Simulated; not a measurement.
# Band extrema and thermoelectric coefficients of InP

How do electrons and holes move in InP? Find the band edges, their curvature and the transport coefficients against doping.

Method: DFT LDA, scalar-relativistic, plane waves, PAW.

The database entry behind the starting cell differs from later determinations by our own check (0.1 to 0.3 % short, probably kX units), so it need not match the best structure at ambient conditions.

## Step 1: The starting structure

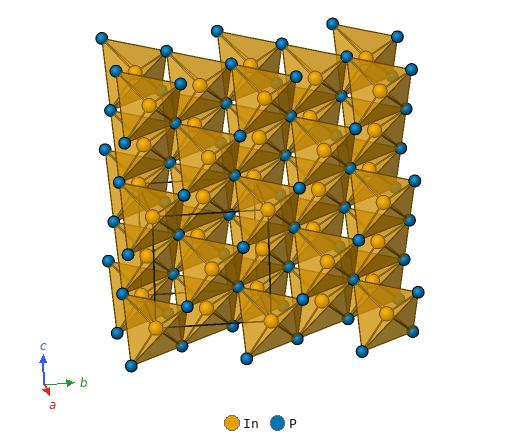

Start, viewed slightly off an axis; indium orange, phosphorus blue. 1×2×2 cells are drawn. This picture shows the conventional cell, with its axes. Some periodic images of atoms are drawn too.

## Step 2: A first look on a coarse mesh

A coarse mesh with broad smearing shows cheaply whether there is a gap and how far the cell is from rest. The later settings follow from it.

input.yaml reads:

```yaml
crystal:
  lattice:
    - [0.0, 2.9305, 2.9305]
    - [2.9305, 0.0, 2.9305]
    - [2.9305, 2.9305, 0.0]
  atoms:
    - { symbol: In, position: [0.0, 0.0, 0.0] }
    - { symbol: P, position: [0.75, 0.75, 0.75] }
kpoints:
  mp_grid: { grid: [6, 6, 6] }
hamiltonian:
  xc: lda
scf:
  occupations: { method: gaussian, width: 0.1 }
output:
  forces: true
  stress: true
  eigenvalues: true
```

Started as:

```sh
$ dft run input.yaml --threads 16 --pin off --max-ram 61440MiB --backend cuda --events-out ev --progress --plain --runs-dir out
```

Numbers of over 12 decimals in the logs are rounded to 6 here.

Log:

```text
Engine: dft, aarch64-unknown-linux-gnu
Pseudopotentials: kind: paw
Pseudopotential: In, paw, valence charge 13, recommended cutoff 420 eV (normal), In.paw
Pseudopotential: P, paw, valence charge 5, recommended cutoff 420 eV (normal), P.paw
Functional definition: SPW92
  exchange = slater_x
  correlation = pw_c
device memory: the entry about to start is reckoned to put 0.7 GiB on a device that reports 182.5 GiB free
GPU FFT provider: cuFFT
GPU libraries: cuBLAS 13.8.1, cuFFT 12.4.0, cuSOLVER 12.3.2
GPU matrix products: emulated (plane waves: as basis.precision tells), large ones in fixed point in workspaces of 1.00 GiB
Crystal: 2 atoms, lattice volume = 50.333 Å³
Basis set: ecut = 420 eV, 941 PW (Γ)
Bands: 13, of which v1, the nominal top of the filled ones, is band 9 counted from 1 (8 counted from 0)
Symmetry: 24 space group operations
Space group: F-43m (ITA 216), of the structure as read, at distance tolerance 3.7e-5 Å
k-points: 16 of 216 (time reversal used)
Non-local potential: In, projectors of the file, l = 0: 2, l = 1: 2, l = 2: 2, l = 3: 2
Non-local potential: P, projectors of the file, l = 0: 2, l = 1: 2, l = 2: 2
PAW form: soft (Blöchl's): semilocal exchange-correlation on the pseudo side does not see the compensation charge
PAW frozen core: In, regenerated for the run's functional, and the local potential with it (the file was generated under x = pbe(κ = 0.804, μ = 0.219515), c = pbe(β = 0.066725))
PAW frozen core: P, regenerated for the run's functional, and the local potential with it (the file was generated under x = pbe(κ = 0.804, μ = 0.219515), c = pbe(β = 0.066725))
PAW one-centre angular grid: In, 590 points (default); XC on 64 Gauss nodes
PAW one-centre angular grid: P, 110 points (default); XC on 64 Gauss nodes
Initial density: superposition of atomic densities (neutral atoms: chi_scale 0, normalization atom), corrected by the library's trained network
Initial wavefunctions: pseudopotential atomic-orbital guess
GPU buffer pool allocated for 27000 grid points (all kernels)
GPU transforms: local potential and band sums: pruned to the plane-wave sphere, on 27×27×27
Functional: x = slater, c = lda
SCF iter   1: F=—  HF=-6183.545613 eV  |F-HF|=—  |Δ(HF+E_count)|=         —  Δρ=8.14e-3  dr2=3.31e-2  ethr=1.77e-3  ⟨swp⟩=5.8  Hψ=1336  notcnv=0
preconditioner: auto → none  [insulator: Δε(μ)=0.419 eV  Ē_g=14.579 eV  σ=0.100 eV  W_gap=1.00  n_scr=14 (ndim 8)  ℏωp=22.2 eV  f_vac=0.021  D(μ)=0.00/eV (n_scr^D=0)  ε∞_Penn≈3.3]
SCF iter   2: F=—  HF=-6183.535095 eV  |F-HF|=—  |Δ(HF+E_count)|=   1.05e-2  Δρ=2.41e-3  dr2=1.62e-3  ethr=1.84e-4  ⟨swp⟩=2.6  Hψ=477  notcnv=0
SCF iter   3: F=—  HF=-6183.534723 eV  |F-HF|=—  |Δ(HF+E_count)|=   3.72e-4  Δρ=7.89e-4  dr2=2.65e-4  ethr=9.00e-6  ⟨swp⟩=3.0  Hψ=362  notcnv=0
SCF iter   4: F=—  HF=-6183.534671 eV  |F-HF|=—  |Δ(HF+E_count)|=   5.27e-5  Δρ=2.31e-4  dr2=1.99e-5  ethr=1.47e-6  ⟨swp⟩=2.6  Hψ=317  notcnv=0
SCF iter   5: F=—  HF=-6183.534660 eV  |F-HF|=—  |Δ(HF+E_count)|=   1.04e-5  Δρ=2.38e-5  dr2=2.37e-7  ethr=1.11e-7  ⟨swp⟩=2.6  Hψ=366  notcnv=0
SCF iter   6: F=-6183.534660 eV  HF=-6183.534660 eV  |F-HF|=1.42e-9  |Δ(HF+E_count)|=   7.57e-9  Δρ=2.11e-6  dr2=2.11e-9  ethr=5.56e-10  ⟨swp⟩=7.2  Hψ=1202  notcnv=0
SCF 1 converged in 6 iterations: F = -6183.534660 eV  dr2 = 2.11e-9
  greatest PAW one-centre occupation: 0.982 electrons in one spin orbital (limit 2), on the In atom at site 0 (counted from 0), in its partial waves of l = 2
SCF converged after 6 iterations
Free energy (F): -6183.534660 eV
Harris-Foulkes:  -6183.534660 eV  (|F-HF|=1.42e-9)
Internal energy: -6183.534657 eV  (E = F + TS)
E sigma→0 (E₀):  -6183.534659 eV
Entropy (-TS):   -0.000003 eV (-0.001 meV/atom)
Fermi energy:    6.999408 eV
--- Per-component energies (eV) ---
  E_band       = -56.899324
  E_kinetic    = 314.421006
  E_local      = -1402.872749  (includes V_loc(G=0)·N_el)
  E_nonlocal   = 405.699089
  E_hartree    = 550.223903
  E_xc         = -274.314777
  E_vxc        = -161.524774  (∫ρ·V_xc dr)
  E_paw        = -4556.384761  (= ΣΔE_a)
  E_vpaw       = -313.068596  (= ΣTr[D̂ρ^β])
  E_aug_tail   = 0.000029  (compensation charges beyond the density's cutoff)
  E_ewald      = -1220.708286
  E_core_change = 0.401888  (= ΣΔE_core)
  E_smearing   = -0.000003  (= −TS)
  E_closure    = -0.000000  (closes the sum)
  Σ components = -6183.534660   (vs F -6183.534660, Δ=0.00e0)
--- Forces (eV/Å), atoms counted from 1 ---
  atom   1  In    -0.00000000    -0.00000000    -0.00000000
  atom   2  P      0.00000000    -0.00000000    -0.00000000
  max |Σ_I F_I| component: 3.24e-17 eV/Å
--- Stress (GPa, compression-positive) ---
       -1.212824       0.000000      -0.000000
        0.000000      -1.212824       0.000000
       -0.000000       0.000000      -1.212824
  P = ⅓ Tr σ = -1.2128 GPa (-12.128 kbar)
--- Band table (eV; the first three rows and the last of 16) ---
  k-point 0: bands = [... 5 lower, -4.8097, 6.7495, 6.7495, 6.7495, 7.2279, 10.7018, 10.7018, 10.7018]
  k-point 1: bands = [... 5 lower, -4.4937, 4.4872, 6.4365, 6.4365, 8.3691, 11.0920, 11.1472, 11.1472]
  k-point 2: bands = [... 5 lower, -3.6742, 2.0903, 5.9557, 5.9557, 8.2092, 11.4974, 11.4974, 12.8420]
  k-point 15: bands = [... 5 lower, -2.3230, 0.9770, 3.8909, 3.9055, 9.8900, 10.2399, 13.3914, 13.6645]
```

It took 1.7 s on 1 × NVIDIA GB200 with 16 threads of Arm Neoverse V2, shared host; peak memory 1 GiB; 1.8 s of CPU time.

The column dr2 measures how far the density is from self-consistency, as an energy; F and HF (Harris–Foulkes) agree once it is small.

This step gave:

```
free energy                         : -6183.5347 eV
pressure                            : -1.213 GPa
energy per atom                     : -3091.7673 eV
volume per atom                     : 25.17 Å³
VBM k                               : 0, 0, 0
CBM k                               : 0, 0, 0
gap on the ground-state mesh        : 0.4784 eV
direct gap on the ground-state mesh : 0.4784 eV
```

The cell starts stretched (-1.2 GPa), and the mesh shows a gap of 0.48 eV.

## Step 3: Relaxing the structure

Band edges move by tens of meV for each per cent of volume, so cell and ions are relaxed before anything is read from the bands.

input.yaml, the sections that differ from step 2:

```yaml
kpoints:
  mp_grid: { grid: [10, 10, 10] }
scf:
  occupations: { method: gaussian, width: 0.02 }
relax:
  adjacent_minimum: "off"
  f_tol: 0.005
  max_steps: 80
  cell: { stress_tol: 0.05 }
# crystal, hamiltonian, output: as in step 2
```

Log:

```text
[...]
Crystal: 2 atoms, lattice volume = 50.333 Å³
Basis set: ecut = 420 eV, 941 PW (Γ)
Bands: 13, of which v1, the nominal top of the filled ones, is band 9 counted from 1 (8 counted from 0)
Symmetry: 24 space group operations
[...]
k-points: 47 of 1000 (time reversal used)
[...]
SCF iter   1: F=—  HF=-6183.561380 eV  |F-HF|=—  |Δ(HF+E_count)|=         —  Δρ=8.43e-3  dr2=3.69e-2  ethr=1.77e-3  ⟨swp⟩=6.8  Hψ=4252  notcnv=0
[...]
SCF iter   2: F=—  HF=-6183.549820 eV  |F-HF|=—  |Δ(HF+E_count)|=   1.16e-2  Δρ=2.53e-3  dr2=1.80e-3  ethr=2.05e-4  ⟨swp⟩=3.6  Hψ=1621  notcnv=0
[...]
SCF iter   6: F=-6183.549331 eV  HF=-6183.549331 eV  |F-HF|=1.27e-9  |Δ(HF+E_count)|=   5.73e-9  Δρ=2.10e-6  dr2=2.03e-9  ethr=5.56e-10  ⟨swp⟩=7.0  Hψ=3257  notcnv=0
SCF 1 converged in 6 iterations: F = -6183.549331 eV  dr2 = 2.03e-9
[...]
relax step   1: F+E_penalty+E_count = -6183.54933071 eV  Δ(F+E_penalty+E_count) = +0.000e0 eV  max|allowed force component| = 2.683e-16 eV/Å  Δτ_max = 0.0000 Å  P = -1.198 GPa  Ω = 50.333 Å³  (6 SCF iters, dr2 threshold 1.00e-7 eV, accepted)
[...]
Crystal: 2 atoms, lattice volume = 49.327 Å³
[...]
iter 1 solved again at ethr=4.86e-6 eV; its pass at ethr=3.10e-3 eV (dr2=8.74e-4 eV) is discarded
[...]
SCF iter   2: F=—  HF=-6183.552802 eV  |F-HF|=—  |Δ(HF+E_count)|=   2.72e-4  Δρ=3.53e-4  dr2=6.57e-5  ethr=4.86e-6  ⟨swp⟩=2.0  Hψ=967  notcnv=0
[...]
SCF iter   5: F=-6183.552796 eV  HF=-6183.552796 eV  |F-HF|=2.08e-9  |Δ(HF+E_count)|=   5.10e-8  Δρ=3.92e-6  dr2=5.07e-9  ethr=1.11e-9  ⟨swp⟩=6.6  Hψ=3411  notcnv=0
SCF 2 converged in 5 iterations: F = -6183.552796 eV  dr2 = 5.07e-9
relax step   2: F+E_penalty+E_count = -6183.55279631 eV  Δ(F+E_penalty+E_count) = -3.466e-3 eV  max|allowed force component| = 6.476e-17 eV/Å  Δτ_max = 0.0000 Å  P = +0.194 GPa  Ω = 49.327 Å³  energy of the carried Pulay correction = +2.287e-4 eV  (5 SCF iters, dr2 threshold 2.00e-7 eV, accepted)
[...]
Crystal: 2 atoms, lattice volume = 49.465 Å³
[...]
SCF iter   4: F=-6183.552845 eV  HF=-6183.552845 eV  |F-HF|=4.67e-9  |Δ(HF+E_count)|=   1.30e-8  Δρ=6.38e-6  dr2=1.61e-8  ethr=5.22e-10  ⟨swp⟩=5.7  Hψ=3014  notcnv=0
SCF 3 converged in 4 iterations: F = -6183.552845 eV  dr2 = 1.61e-8
relax step   3: F+E_penalty+E_count = -6183.55284513 eV  Δ(F+E_penalty+E_count) = -4.882e-5 eV  max|allowed force component| = 8.789e-17 eV/Å  Δτ_max = 0.0000 Å  P = -0.006 GPa  Ω = 49.465 Å³  energy of the carried Pulay correction = +1.971e-4 eV  (4 SCF iters, dr2 threshold 9.40e-8 eV, accepted)
[...]
SCF iter   1: F=—  HF=-6183.552622 eV  |F-HF|=—  |Δ(HF+E_count)|=         —  Δρ=2.00e-5  dr2=4.03e-8  ethr=1.30e-7  ⟨swp⟩=4.1  Hψ=6199  notcnv=0
[...]
SCF iter   2: F=—  HF=-6183.552652 eV  |F-HF|=—  |Δ(HF+E_count)|=   3.02e-5  Δρ=9.72e-6  dr2=7.76e-9  ethr=2.24e-10  ⟨swp⟩=3.5  Hψ=1159  notcnv=0
[...]
SCF iter   5: F=-6183.552652 eV  HF=-6183.552652 eV  |F-HF|=9.09e-13  |Δ(HF+E_count)|=  1.18e-11  Δρ=5.86e-8  dr2=5.42e-13  ethr=1.00e-12  ⟨swp⟩=7.6  Hψ=3671  notcnv=0
SCF 4 converged in 5 iterations: F = -6183.552652 eV  dr2 = 5.42e-13
relax step   4: F+E_penalty+E_count = -6183.55265240 eV  Δ(F+E_penalty+E_count) = +1.927e-4 eV  max|allowed force component| = 1.064e-16 eV/Å  Δτ_max = 0.0000 Å  P = -0.008 GPa  Ω = 49.465 Å³  stress off target by 8.27e-3 GPa  SCF on the basis re-selected at this cell (its energy is not comparable with the rows above)  (5 SCF iters)
basis re-selected at this cell: Δ(F+E_penalty+E_count) = +1.927e-4 eV, ΔP = -0.002 GPa vs the last step (what re-selecting the basis moved, of the pressure what is left beyond the Pulay correction that the steps carried, after the strain that the cell walked since its last selection, with what the two solves' SCF thresholds leave and, on support functions, any second-order correction that the steps lacked; it is no m [...]
SCF converged after 5 iterations
Free energy (F): -6183.552652 eV
[...]
Internal energy: -6183.552652 eV  (E = F + TS)
E sigma→0 (E₀):  -6183.552652 eV
Fermi energy:    7.253869 eV
[...]
--- Stress (GPa, compression-positive) ---
       -0.008268       0.000000      -0.000000
        0.000000      -0.008268       0.000000
        0.000000       0.000000      -0.008268
  P = ⅓ Tr σ = -0.0083 GPa (-0.083 kbar)
--- Band table (eV; the first three rows and the last of 47) ---
  k-point 0: bands = [... 5 lower, -4.7140, 6.9651, 6.9651, 6.9651, 7.5418, 10.9226, 10.9226, 10.9226]
  k-point 1: bands = [... 5 lower, -4.5948, 5.7438, 6.8334, 6.8334, 8.3648, 10.9918, 11.1167, 11.1167]
  k-point 2: bands = [... 5 lower, -4.2520, 4.1737, 6.5371, 6.5371, 8.6709, 11.5029, 11.5029, 11.6352]
  k-point 46: bands = [... 5 lower, -2.1314, 1.1497, 3.9446, 3.9626, 10.6283, 10.9283, 13.0074, 13.4201]
--- Relaxed structure (3 steps of the walk, 3 accepted, 1 SCFs on fresh bases) ---
  F+E_penalty+E_count = -6183.55265240 eV   max|allowed force component| = 1.064e-16 eV/Å   (the final SCF, on the basis selected at the relaxed cell)
  cell:  # Å, volume = 49.4648 Å³
    - [0, 2.913547, 2.913547]
    - [2.913547, 0, 2.913547]
    - [2.913547, 2.913547, 0]
  atoms:
    - { symbol: In, position: [0, 0, 0] }
    - { symbol: P, position: [0.750000, 0.750000, 0.750000] }
```

Elapsed: 3.4 s, on 1 × NVIDIA GB200 with 16 threads; peak memory 1 GiB; 4.8 s of CPU time.

Relaxation path:

```csv
step,energy less that of the first step (eV),largest force component (eV/Å),pressure (GPa),volume (Å³)
1,0.0000,0.0000,-1.20,50.33
2,-0.0035,0.0000,0.19,49.33
3,-0.0035,0.0000,-0.01,49.46
4*,-0.0033,0.0000,-0.01,49.46
```

Relaxation steps marked * repeat the geometry before them on a plane-wave basis chosen anew for their cell, so energy and pressure can jump there.

The run keeps the 24 symmetry operations that it works with, so distortions that break them were not tested.

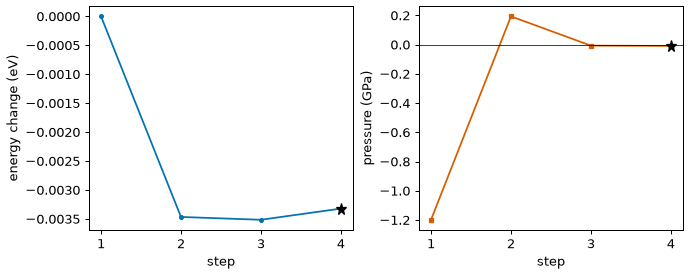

Energy and pressure along the relaxation. Stars mark steps on a basis chosen anew.

```csv
"conventional cell, symmetrised",before,after,change
a (Å),5.861,5.827,-0.6 %
b (Å),5.861,5.827,-0.6 %
c (Å),5.861,5.827,-0.6 %
volume (Å³/atom),25.17,24.73,-1.7 %
```

Final coordinates:

```
In P
1.0
     0.00000    2.91355    2.91355
     2.91355    0.00000    2.91355
     2.91355    2.91355    0.00000
In P
1 1
Direct
  0.00000 0.00000 0.00000
  0.75000 0.75000 0.75000
```

Numbers from this step:

```
free energy                         : -6183.5527 eV
pressure                            : -0.008268 GPa
energy per atom                     : -3091.7763 eV
volume per atom                     : 24.73 Å³
gap on the ground-state mesh        : 0.5767 eV
direct gap on the ground-state mesh : 0.5767 eV
```

The relaxation ends with a pressure of -0.01 GPa.

## Step 4: Tight relaxation

The runs that follow take small differences, which need a base closer to rest than an ordinary relaxation gives.

input.yaml, the sections that differ from step 3:

```yaml
crystal:
  lattice:
    - [0.0, 2.9135474917, 2.9135474917]
    - [2.9135474917, 0.0, 2.9135474917]
    - [2.9135474917, 2.9135474917, 0.0]
  atoms:
    - { symbol: In, position: [0.0, 0.0, 0.0] }
    - { symbol: P, position: [0.75, 0.75, 0.75] }
scf:
  occupations: { method: fixed }
relax:
  adjacent_minimum: "off"
  f_tol: 0.001
  max_steps: 60
  cell: { stress_tol: 0.01 }
# kpoints, hamiltonian, output: as in step 3
```

Log:

```text
[...]
GPU FFT provider: cuFFT
GPU libraries: cuBLAS 13.8.1, cuFFT 12.4.0, cuSOLVER 12.3.2
[...]
Crystal: 2 atoms, lattice volume = 49.465 Å³
Basis set: ecut = 420 eV, 941 PW (Γ)
Bands: 13, of which v1, the nominal top of the filled ones, is band 9 counted from 1 (8 counted from 0)
Symmetry: 24 space group operations
[...]
k-point 46: bands = [... 5 lower, -2.1314, 1.1497, 3.9446, 3.9626, 10.6283, 10.9283, 13.0074, 13.4201]
--- Relaxed structure (1 steps of the walk, 1 accepted, 1 SCFs on fresh bases) ---
[...]
cell:  # Å, volume = 49.4648 Å³
    - [0.0, 2.9135474917, 2.9135474917]
    - [2.9135474917, 0.0, 2.9135474917]
    - [2.9135474917, 2.9135474917, 0.0]
  atoms:
    - { symbol: In, position: [0.0, 0.0, 0.0] }
    - { symbol: P, position: [0.750000, 0.750000, 0.750000] }
[key lines of the parts left out:]
SCF converged after 5 iterations
Free energy (F): -6183.552652 eV
Fermi energy:    6.965147 eV
P = ⅓ Tr σ = -0.0083 GPa (-0.083 kbar)
```

Run time: 2.7 s. Hardware: 1 × NVIDIA GB200 with 16 threads; peak memory 1 GiB.

Little changed from the start: no atom moved by 0.005 Å and no cell edge by 0.1 %.

Numbers from this step:

* pressure: -0.008267 GPa

## Step 5: Bands over the whole zone

Transport needs the bands over the whole zone. They are solved at fixed density on 14×14×14 points, with empty bands.

input.yaml, the sections that differ from step 4:

```yaml
kpoints:
  mp_grid: { grid: [10, 10, 10] }
  band_path:
    path:
      - [[0.0, 0.0, 0.0], [0.5, 0.0, 0.5], [0.5, 0.25, 0.75], [0.375, 0.375, 0.75], [0.0, 0.0, 0.0], [0.5, 0.5, 0.5], [0.625, 0.25, 0.625], [0.5, 0.25, 0.75], [0.5, 0.5, 0.5], [0.375, 0.375, 0.75]]
      - [[0.625, 0.25, 0.625], [0.5, 0.0, 0.5]]
    npoints: 8
scf:
  occupations: { method: gaussian, width: 0.01 }
  n_extra_bands: 8
output:
  eigenvalues: true
  boltztrap: { nscf_kmesh: [14, 14, 14] }
checkpoint:
  read: start.run
  write: ck
  compress: false
  write_wavefunctions: false
  write_every: 100000
# crystal, hamiltonian: as in step 4
# relax: removed
```

Log:

```text
[...]
GPU FFT provider: cuFFT
GPU libraries: cuBLAS 13.8.1, cuFFT 12.4.0, cuSOLVER 12.3.2
[...]
Crystal: 2 atoms, lattice volume = 49.465 Å³
Basis set: ecut = 420 eV, 941 PW (Γ)
Bands: 17, of which v1, the nominal top of the filled ones, is band 9 counted from 1 (8 counted from 0)
Symmetry: 24 space group operations
[...]
k-points: 47 of 1000 (time reversal used)
[...]
GPU buffer pool allocated for 27000 grid points (all kernels)
[...]
SCF iter   2: F=-6183.552652 eV  HF=-6183.552652 eV  |F-HF|=2.73e-12  |Δ(HF+E_count)|=   5.92e-6  Δρ=1.86e-7  dr2=8.15e-12  ethr=1.00e-12  ⟨swp⟩=6.7  Hψ=3539  notcnv=0
SCF 1 converged in 2 iterations: F = -6183.552652 eV  dr2 = 8.15e-12
[...]
NSCF: frozen V_eff on 82 k-points, pencils in batches of 32, up to order 76
[...]
SCF converged after 2 iterations
Free energy (F): -6183.552652 eV
[...]
Internal energy: -6183.552652 eV  (E = F + TS)
E sigma→0 (E₀):  -6183.552652 eV
Fermi energy:    7.253583 eV
[...]
--- Band table (eV; the first three rows and the last of 47) ---
  k-point 0: bands = [... 5 lower, -4.7140, 6.9651, 6.9651, 6.9651, 7.5418, 10.9226, 10.9226, 10.9226, ... 4 higher]
  k-point 1: bands = [... 5 lower, -4.5948, 5.7438, 6.8334, 6.8334, 8.3648, 10.9918, 11.1167, 11.1167, ... 4 higher]
  k-point 2: bands = [... 5 lower, -4.2520, 4.1737, 6.5371, 6.5371, 8.6709, 11.5029, 11.5029, 11.6352, ... 4 higher]
  k-point 46: bands = [... 5 lower, -2.1314, 1.1497, 3.9446, 3.9626, 10.6283, 10.9283, 13.0074, 13.4201, ... 4 higher]
```

The job ended after 3 s (1 × NVIDIA GB200 with 16 threads; peak memory 1 GiB).

The electronic bands at the labelled points (eV, zero at the Fermi level of the run; v1 is the highest filled band, c1 the lowest empty one):

```
    point     v3     v2     v1    c1    c2    c3    c4
        Γ  -0.29  -0.29  -0.29  0.29  3.67  3.67  3.67
        X  -6.24  -2.71  -2.71  1.28  1.83  8.80  9.24
        W  -6.09  -3.37  -3.34  3.89  4.05  5.16  5.76
        K  -6.09  -3.74  -2.31  1.91  4.01  7.13  7.16
        Γ  -0.29  -0.29  -0.29  0.29  3.67  3.67  3.67
        L  -6.22  -1.30  -1.30  1.06  4.41  4.41  6.65
        U  -6.09  -3.74  -2.31  1.91  4.01  7.13  7.16
        W  -6.09  -3.37  -3.34  3.89  4.05  5.16  5.76
        L  -6.22  -1.30  -1.30  1.06  4.41  4.41  6.65
        K  -6.09  -3.74  -2.31  1.91  4.01  7.13  7.16
jump to U  -6.09  -3.74  -2.31  1.91  4.01  7.13  7.16
        X  -6.24  -2.71  -2.71  1.28  1.83  8.80  9.24
```

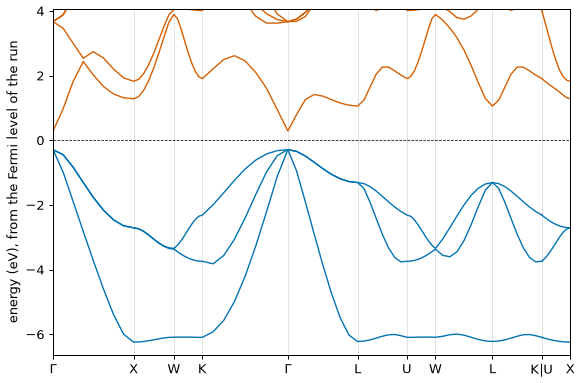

Electronic bands along the path; lines of filled and empty bands in two colours.

The path shows a direct gap of 0.58 eV (valence top at Γ, conduction bottom at Γ).

[end of part 1 of 2]

[Launcher and loader lines and one remark on files are left out of these logs.]

[Logs are printed without paths, hosts, clocks, repeated set-up lines and the standing remarks that a program may print on its own settings, such as how far it seeks lower states.]

[Hosts, paths, dates, database ids (printed as entryN), source tags and the programs' standing remarks are cut or masked in the printed files.]
